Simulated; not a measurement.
# CH₅ (doublet): one geometry, many settings at distance C1–H5 along a hydrogen transfer = 1.237 Å

Aim: run CH₅ (doublet) at one geometry under a spread of methods and options, and see what each costs and gives.

The runs use an electronic-structure code, Gaussian basis; the settings change from run to run.

6 further runs of the same task are left out: 1 for a mislabelled method, 5 that didn't finish.

## Step 1: The system

The geometry derives from fragments relaxed apart (PBE0/def2-TZVP) and kept rigid, so it is no stationary point. A hydrogen atom is moved between rigid fragments.

6 atoms, charge 0, spin multiplicity 2.

Atoms are counted from 1 here; the program's logs count them from 0.

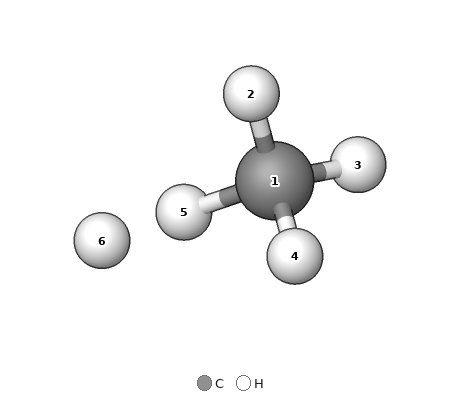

The structure; carbon grey, hydrogen white; atoms are numbered from 1 in the order of the file.

## Step 2: BCCD(T) on UHF/STO-3G

Input file in.yaml:

```yaml
crystal:
  periodic: [false, false, false]
  atoms:
    - {symbol: C, position_ang: [-0.147752, 0.000000, 0.000000]}
    - {symbol: H, position_ang: [-0.510958, 1.027301, 0.000000]}
    - {symbol: H, position_ang: [-0.510958, -0.513650, 0.889668]}
    - {symbol: H, position_ang: [-0.510958, -0.513650, -0.889669]}
    - {symbol: H, position_ang: [1.089248, 0.000000, 0.000000]}
    - {symbol: H, position_ang: [2.204248, 0.000000, 0.000000]}
basis:
  gaussian: {orbitals: STO-3G}
magnetization: {spin_polarized: true, initial_magnetization: 1}
correlation: {method: bccd_t, electrons: all}
output: {forces: true}
```

Run with:

```console
$ dft run in.yaml --threads 1 --pin off --events-out ev --progress --plain --max-ram 2393MiB
```

What it wrote, shortened:

```text
Functional definition: HF
  name "HF"
  cite "Fock, Z. Phys. 61, 126 (1930) doi:10.1007/BF01340294"
  parent pbe
[...]
129 factors; integrals over basis functions are off by at most 8.2e-6 eV
[...]
mean field -1092.82413233 eV, -40.1605461202 hartree, gradient 2.7e-6 eV, S^2 0.774944; 0 other end points of the search recorded, 0 dependent functions left out
reference -1092.82413233 eV, -40.1605461202 hartree; 6, 5 occupied and 4, 5 virtual orbitals, 129 factors
second order -1.60996187 eV of doubles, -0.00000000 eV of singles
cycle   1  -2.04743346 eV  change   -4.4e-1 eV  update   4.9e-2
[...]
cycle   9  -2.32344475 eV  change   -1.1e-5 eV  update   3.4e-6
perturbative correction -0.00616166 eV, -0.0002264367 hartree
[...]
Total energy: -1095.15373873 eV, -40.2461575765 hartree
Atom 0 at    -0.147752     0.000000     0.000000 Å, force     1.770234     0.000021     0.000000 eV/Å
Atom 1 at    -0.510958     1.027301     0.000000 Å, force    -0.103345     0.816606     0.000000 eV/Å
Atom 2 at    -0.510958    -0.513650     0.889668 Å, force    -0.103352    -0.408314     0.707216 eV/Å
Atom 3 at    -0.510958    -0.513650    -0.889669 Å, force    -0.103352    -0.408314    -0.707216 eV/Å
Atom 4 at     1.089248     0.000000     0.000000 Å, force    -2.169568    -0.000000     0.000000 eV/Å
Atom 5 at     2.204248     0.000000     0.000000 Å, force     0.709383     0.000000    -0.000000 eV/Å
Dipole moment:    -0.011477     0.000000    -0.000000 e Å
```

It took 0.24 s on 1 thread of Intel Xeon 6975P-C, shared host.

From the report: ⟨S²⟩ of the determinant 0.775 (pure doublet: 0.75); correlation -2.3296 eV; largest double amplitude 0.08.

## Step 3: CCSDT(Q)/STO-3G

in.yaml, as its differences from that of step 2:

```diff
@@ -12,3 +12,3 @@
 magnetization: {spin_polarized: true, initial_magnetization: 1}
-correlation: {method: bccd_t, electrons: all}
-output: {forces: true}
+hamiltonian: {xc: {name: PBE0}}
+correlation: {method: ccsdt_q, electrons: outside_noble_gas}
```

Same command.

What it wrote, shortened:

```text
Functional definition: PBE0
  name "PBE0"
  cite "Adamo & Barone, J. Chem. Phys. 110, 6158 (1999) doi:10.1063/1.478522"
  cite "Perdew, Burke & Ernzerhof, Phys. Rev. Lett. 77, 3865 (1996) doi:10.1103/PhysRevLett.77.3865"
  parent pbe
[...]
142 factors; integrals over basis functions are off by at most 2.2e-8 eV
[...]
mean field -1100.37308753 eV, -40.4379651069 hartree, gradient 1.7e-6 eV, S^2 0.757169; 0 other end points of the search recorded, 0 dependent functions left out
1 core orbitals not correlated: weight in the atoms' cores, before any rotation towards them, 1.000 or more for the frozen orbitals, at most 0.000 for the correlated occupied ones
reference -1092.70592134 eV, -40.1562019465 hartree; 5, 4 occupied and 4, 5 virtual orbitals, 142 factors
second order -1.65528953 eV of doubles, -0.06944156 eV of singles
cycle   1  -2.16528378 eV  change   -4.4e-1 eV  update   4.9e-2
[...]
cycle  10  -2.43105700 eV  change    8.4e-7 eV  update   8.0e-7
perturbative correction -0.00162008 eV, -0.0000595367 hartree
Total energy: -1095.13859841 eV, -40.2456011800 hartree
```

Run time: 1.3 s. Hardware: 1 thread of Intel Xeon 6975P-C, shared host.

From the report: ⟨S²⟩ of the determinant 0.757 (pure doublet: 0.75); correlation -2.4327 eV; T1 0.011; largest double amplitude 0.08. The orbitals are Kohn-Sham ones, so correlation energy and T1 don't compare with those on Hartree-Fock orbitals.

## Step 4: NEVPT2(3,3)/6-31G

in.yaml, as its differences from that of step 3:

```diff
@@ -10,5 +10,6 @@
 basis:
-  gaussian: {orbitals: STO-3G}
-magnetization: {spin_polarized: true, initial_magnetization: 1}
-hamiltonian: {xc: {name: PBE0}}
-correlation: {method: ccsdt_q, electrons: outside_noble_gas}
+  gaussian: {orbitals: 6-31G}
+magnetization: {spin_polarized: false, initial_magnetization: 1}
+correlation: {method: sc_nevpt2, electrons: all, active_space: {window: {electrons: 3, orbitals: 3}, states: [{multiplicity: 2, weights: [0.5, 1, 0.5]}]}}
+scf: {lower_state_search: light}
+output: {forces: true}
```

The command is unchanged.

What it wrote, shortened:

```text
Functional definition: HF
  name "HF"
  cite "Fock, Z. Phys. 61, 126 (1930) doi:10.1007/BF01340294"
  parent pbe
[...]
442 factors; integrals over basis functions are off by at most 1.9e-7 eV
[...]
mean field -1105.90234393 eV, -40.6411615319 hartree, gradient 6.9e-6 eV, S^2 0.750000; 0 other end points of the search recorded, 0 dependent functions left out
reference -1105.90234393 eV, -40.6411615319 hartree; 6, 5 occupied and 13, 14 virtual orbitals, 442 factors
state -1105.91230954 eV, -40.6415277613 hartree
state -1098.66868026 eV, -40.3753292951 hartree
state -1094.54497357 eV, -40.2237858693 hartree
state -1105.91230954 eV, -40.6415277613 hartree; corrected -1108.94316104 eV, -40.7529094997 hartree
state -1098.66868026 eV, -40.3753292951 hartree; corrected -1101.58271281 eV, -40.4824180161 hartree
state -1094.54497357 eV, -40.2237858693 hartree; corrected -1098.07931459 eV, -40.3536705063 hartree
[...]
WARN: the results are in doubt because close orbitals or states may skew the forces
Total energy: -1102.54697531 eV, -40.5178540096 hartree
Atom 0 at    -0.147752     0.000000     0.000000 Å, force    -3.472746     0.000014     0.000000 eV/Å
Atom 1 at    -0.510958     1.027301     0.000000 Å, force     0.502878     1.280645    -0.000000 eV/Å
Atom 2 at    -0.510958    -0.513650     0.889668 Å, force     0.502873    -0.640330     1.109080 eV/Å
Atom 3 at    -0.510958    -0.513650    -0.889669 Å, force     0.502873    -0.640330    -1.109080 eV/Å
Atom 4 at     1.089248     0.000000     0.000000 Å, force     1.404926     0.000000     0.000000 eV/Å
Atom 5 at     2.204248     0.000000     0.000000 Å, force     0.559195     0.000000    -0.000000 eV/Å
Dipole moment:    -0.030481    -0.000000     0.000000 e Å
In doubt: close orbitals or states may skew the forces
```

It took 0.3 s on 1 thread of Intel Xeon 6975P-C, shared host.

From the report: 9 determinants; active occupations (of the averaged states) 1.54, 1.15, 0.31. Mind the lines of doubt at the end of the log.

## Step 5: NEVPT4(SD)(7,4)/6-31G

in.yaml, as its differences from that of step 4:

```diff
@@ -10,6 +10,5 @@
 basis:
-  gaussian: {orbitals: 6-31G}
+  gaussian: {orbitals: 6-31G, fitting: {mean_field: def2-universal-jkfit}}
 magnetization: {spin_polarized: false, initial_magnetization: 1}
-correlation: {method: sc_nevpt2, electrons: all, active_space: {window: {electrons: 3, orbitals: 3}, states: [{multiplicity: 2, weights: [0.5, 1, 0.5]}]}}
-scf: {lower_state_search: light}
-output: {forces: true}
+hamiltonian: {pseudopotentials: {relativity: scalar}}
+correlation: {method: fic_nevpt4_sd, electrons: outside_noble_gas, active_space: {window: {electrons: 7, orbitals: 4}, states: [{multiplicity: 2, weights: [1, 1]}], root: 0}}
```

Same command.

What it wrote, shortened:

```text
Functional definition: HF
  name "HF"
  cite "Fock, Z. Phys. 61, 126 (1930) doi:10.1007/BF01340294"
  parent pbe
[...]
165 factors; integrals over basis functions are off by at most 8.9e-2 eV
[...]
mean field -1106.28653986 eV, -40.6552804718 hartree, gradient 8.7e-7 eV, S^2 0.750000; 0 other end points of the search recorded, 0 dependent functions left out
reference -1106.28653986 eV, -40.6552804718 hartree; 6, 5 occupied and 13, 14 virtual orbitals, 165 factors
state -1106.02213589 eV, -40.6455638054 hartree
state -1098.04010679 eV, -40.3522296461 hartree
state -1106.02213589 eV, -40.6455638054 hartree; corrected -1109.71343627 eV, -40.7812165922 hartree
state -1098.04010679 eV, -40.3522296461 hartree; corrected -1102.45770211 eV, -40.5145732800 hartree
WARN: 2 active orbitals are nearly empty or full. The corrections depend on them more than the energy does, and are more stable in an active space without them
Total energy: -1109.71343627 eV, -40.7812165922 hartree
Relativity: scalar
```

Run time: 0.24 s. Hardware: 1 thread of Intel Xeon 6975P-C, shared host.

From the report: 3 determinants; active occupations (of the averaged states) 2.00, 2.00, 1.50, 1.50. The report marks this result as in doubt.

## Step 6: CISD/6-31++G**

Input file in.yaml:

```yaml
crystal:
  periodic: [false, false, false]
  atoms:
    - {symbol: C, position_ang: [-0.147752, 0.000000, 0.000000]}
    - {symbol: H, position_ang: [-0.510958, 1.027301, 0.000000]}
    - {symbol: H, position_ang: [-0.510958, -0.513650, 0.889668]}
    - {symbol: H, position_ang: [-0.510958, -0.513650, -0.889669]}
    - {symbol: H, position_ang: [1.089248, 0.000000, 0.000000]}
    - {symbol: H, position_ang: [2.204248, 0.000000, 0.000000]}
basis:
  gaussian: {orbitals: "6-31++G**"}
magnetization: {spin_polarized: false, initial_magnetization: 1}
correlation: {active_space: {ras: {orbitals: [4, 1, 43], electrons: 9, max_holes: 2, max_particles: 2}, fixed_orbitals: true}}
scf: {lower_state_search: light}
```

The command is unchanged.

What it wrote:

```text
Functional definition: HF
  name "HF"
  cite "Fock, Z. Phys. 61, 126 (1930) doi:10.1007/BF01340294"
  parent pbe
  exchange = exact_x
  correlation = 0
460 factors; integrals over basis functions are off by at most 2.0e-3 eV
mean field evaluation 1: about -1104.6961 eV, gradient 2.2e1 eV
mean field evaluation 2: about -1104.6962 eV, gradient 2.2e1 eV
mean field evaluation 4: about -1106.4140 eV, gradient 2.6e0 eV
mean field evaluation 8: about -1106.5184 eV, gradient 2.6e-3 eV
mean field -1106.51840299 eV, -40.6638012849 hartree, gradient 3.1e-6 eV, S^2 0.750000; 0 other end points of the search recorded, 0 dependent functions left out
reference -1106.51840299 eV, -40.6638012849 hartree; 6, 5 occupied and 43, 44 virtual orbitals, 460 factors
state -1111.66622599 eV, -40.8529802906 hartree
Total energy: -1111.66622599 eV, -40.8529802906 hartree
```

Wall time 1.1 s (1 thread of Intel Xeon 6975P-C, shared host).

From the report: 40,571 determinants.

## Step 7: NEVPT4(SD)(1,3)/6-31G

in.yaml, as its differences from that of step 6:

```diff
@@ -10,5 +10,4 @@
 basis:
-  gaussian: {orbitals: "6-31++G**"}
+  gaussian: {orbitals: 6-31G}
 magnetization: {spin_polarized: false, initial_magnetization: 1}
-correlation: {active_space: {ras: {orbitals: [4, 1, 43], electrons: 9, max_holes: 2, max_particles: 2}, fixed_orbitals: true}}
-scf: {lower_state_search: light}
+correlation: {method: fic_nevpt4_sd, electrons: outside_noble_gas, active_space: {window: {electrons: 1, orbitals: 3}}}
```

The command is unchanged.

What it wrote:

```text
Functional definition: HF
  name "HF"
  cite "Fock, Z. Phys. 61, 126 (1930) doi:10.1007/BF01340294"
  parent pbe
  exchange = exact_x
  correlation = 0
287 factors; integrals over basis functions are off by at most 4.9e-4 eV
mean field evaluation 1: about -1105.0093 eV, gradient 1.4e1 eV
mean field evaluation 2: about -1105.0051 eV, gradient 1.4e1 eV
mean field evaluation 4: about -1105.8318 eV, gradient 2.3e0 eV
mean field evaluation 8: about -1105.9023 eV, gradient 7.4e-3 eV
mean field -1105.90227907 eV, -40.6411591482 hartree, gradient 6.8e-6 eV, S^2 0.750000; 0 other end points of the search recorded, 0 dependent functions left out
reference -1105.90227907 eV, -40.6411591482 hartree; 6, 5 occupied and 13, 14 virtual orbitals, 287 factors
state -1105.90227907 eV, -40.6411591482 hartree
state -1105.90227907 eV, -40.6411591482 hartree; corrected -1109.37345418 eV, -40.7687224808 hartree
WARN: 2 active orbitals are nearly empty or full. The corrections depend on them more than the energy does, and are more stable in an active space without them
Total energy: -1109.37345418 eV, -40.7687224808 hartree
```

Run time: 0.21 s. Hardware: 1 thread of Intel Xeon 6975P-C, shared host.

From the report: 3 determinants; active occupations 1.00, 0.00, 0.00. The report marks this result as in doubt.

## Step 8: CCSDT(Q)/B on ROHF/6-31G*

in.yaml, as its differences from that of step 7:

```diff
@@ -10,4 +10,5 @@
 basis:
-  gaussian: {orbitals: 6-31G}
+  gaussian: {orbitals: "6-31G*"}
 magnetization: {spin_polarized: false, initial_magnetization: 1}
-correlation: {method: fic_nevpt4_sd, electrons: outside_noble_gas, active_space: {window: {electrons: 1, orbitals: 3}}}
+correlation: {method: ccsdt_q_b, electrons: outside_noble_gas}
+accuracy: high
```

Launched as before.

What it wrote, shortened:

```text
Functional definition: HF
  name "HF"
  cite "Fock, Z. Phys. 61, 126 (1930) doi:10.1007/BF01340294"
  parent pbe
[...]
556 factors; integrals over basis functions are off by at most 2.0e-9 eV
[...]
mean field -1106.28409971 eV, -40.6551907982 hartree, gradient 1.2e-8 eV, S^2 0.750000; 0 other end points of the search recorded, 0 dependent functions left out
1 core orbitals not correlated: weight in the atoms' cores, before any rotation towards them, 1.000 or more for the frozen orbitals, at most 0.000 for the correlated occupied ones
reference -1106.28409971 eV, -40.6551907982 hartree; 5, 4 occupied and 19, 20 virtual orbitals, 556 factors
second order -3.89917801 eV of doubles, -0.06596373 eV of singles
cycle   1  -4.37664050 eV  change   -4.1e-1 eV  update   5.6e-2
[...]
cycle  21  -4.69905573 eV  change   4.5e-10 eV  update  2.2e-10
perturbative correction -0.00233182 eV, -0.0000856927 hartree
Total energy: -1110.98548727 eV, -40.8279636040 hartree
```

Run time: 3.6 s. Hardware: 1 thread of Intel Xeon 6975P-C, shared host.

From the report: correlation -4.7014 eV; T1 0.021; largest double amplitude 0.07.

## Step 9: CCSDT on UHF/def2-mTZVP

in.yaml, as its differences from that of step 8:

```diff
@@ -10,5 +10,6 @@
 basis:
-  gaussian: {orbitals: "6-31G*"}
-magnetization: {spin_polarized: false, initial_magnetization: 1}
-correlation: {method: ccsdt_q_b, electrons: outside_noble_gas}
-accuracy: high
+  gaussian: {orbitals: def2-mTZVP}
+magnetization: {spin_polarized: true, initial_magnetization: 1}
+correlation: {method: ccsdt, electrons: outside_noble_gas}
+scf: {lower_state_search: off}
+output: {forces: true}
```

Launched as before.

What it wrote, shortened:

```text
Functional definition: HF
  name "HF"
  cite "Fock, Z. Phys. 61, 126 (1930) doi:10.1007/BF01340294"
  parent pbe
[...]
612 factors; integrals over basis functions are off by at most 2.4e-7 eV
[...]
mean field -1106.76783922 eV, -40.6729678970 hartree, gradient 3.2e-6 eV, S^2 0.773204; 0 other end points of the search recorded, 0 dependent functions left out
1 core orbitals not correlated: weight in the atoms' cores, before any rotation towards them, 1.000 or more for the frozen orbitals, at most 0.000 for the correlated occupied ones
reference -1106.76783922 eV, -40.6729678970 hartree; 5, 4 occupied and 28, 29 virtual orbitals, 612 factors
second order -3.96524722 eV of doubles, -0.00000000 eV of singles
cycle   1  -4.37035669 eV  change   -4.1e-1 eV  update   6.0e-2
[...]
cycle  14  -4.73874164 eV  change    2.4e-7 eV  update   2.8e-7
[...]
Total energy: -1111.50658085 eV, -40.8471134402 hartree
Atom 0 at    -0.147752     0.000000     0.000000 Å, force     0.810751     0.000016    -0.000000 eV/Å
Atom 1 at    -0.510958     1.027301     0.000000 Å, force     0.198564     0.123575     0.000000 eV/Å
Atom 2 at    -0.510958    -0.513650     0.889668 Å, force     0.198559    -0.061796     0.107030 eV/Å
Atom 3 at    -0.510958    -0.513650    -0.889669 Å, force     0.198559    -0.061796    -0.107030 eV/Å
Atom 4 at     1.089248     0.000000     0.000000 Å, force    -2.219077    -0.000000    -0.000000 eV/Å
Atom 5 at     2.204248     0.000000     0.000000 Å, force     0.812644     0.000000     0.000000 eV/Å
Dipole moment:    -0.125861    -0.000000     0.000000 e Å
Checks for a lower state left out: starts, cluster_reference, orbital_swaps, neighbouring_geometries, increment
```

It took 19 s on 1 thread of Intel Xeon 6975P-C, shared host; peak memory 0.55 GiB.

From the report: ⟨S²⟩ of the determinant 0.773 (pure doublet: 0.75); correlation -4.7387 eV; T1 0.012; largest double amplitude 0.05.

## Step 10: The runs in one table

Where basis and cores are those of an earlier FCI/6-31G run (-1109.4951 eV), and the state is the same kind, the miss against it is given. † marks a result that the program doubts.

```csv
level,correlated,functions,energy (eV),from FCI (meV),time
BCCD(T) on UHF/STO-3G,all,10,-1095.1537,,0.24 s
CCSDT(Q)/STO-3G (on PBE0 orbitals),outside noble gas,10,-1095.1386,,1.3 s
"NEVPT2(3,3)/6-31G (mean of several states) †",all,19,-1102.5470,,0.3 s
"NEVPT4(SD)(7,4)/6-31G (lowest root of an average, relativity set) †",outside noble gas,19,-1109.7134,,0.24 s
CISD/6-31++G**,outside noble gas,49,-1111.6662,,1.1 s
"NEVPT4(SD)(1,3)/6-31G †",outside noble gas,19,-1109.3735,121.7,0.21 s
CCSDT(Q)/B on ROHF/6-31G*,outside noble gas,25,-1110.9855,,3.6 s
CCSDT on UHF/def2-mTZVP,outside noble gas,34,-1111.5066,,19 s
```

## Step 11: What came out

| quantity | value |
| --- | --- |
| runs | 8 |
| quickest | NEVPT4(SD)(1,3)/6-31G †, 0.21 s |
| slowest | CCSDT on UHF/def2-mTZVP, 19 s |

**Reading.** Total energies in different bases, with other cores or another treatment of relativity can't be set against each other. CCSDT on UHF/def2-mTZVP took 88 times as long as NEVPT4(SD)(1,3)/6-31G †; the jobs differ in more than the method.
